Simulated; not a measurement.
# Atoms in BaC₂

BaC₂ in the orthorhombic space group Ibam, with a = 6.153 Å, b = 7.125 Å and c = 12.169 Å. The picture shows the structure after relaxing cell and atoms with PBEsol.

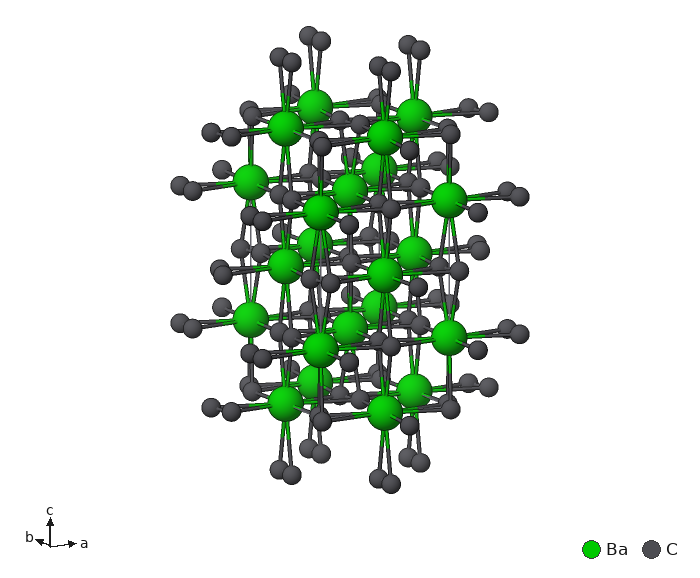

Atoms beyond the cell are drawn where they complete the neighbours of those inside.

Each Ba has ten C neighbours, 2.93–3.34 Å away. Each C is bound to five Ba and one C. Taken together, the bonds run through the whole crystal in three dimensions.

With 8 formula units in a cell of 533.5 Å³ the density is 4.02 g/cm³. Whether BaC₂ takes this structure at room conditions isn't tested here.

Run time: 89 s on 4 threads of Arm Neoverse V2, shared host (cell relaxation, PBEsol, BaC2, 12 atoms, k-mesh 6×6×6, cutoff 420 eV).
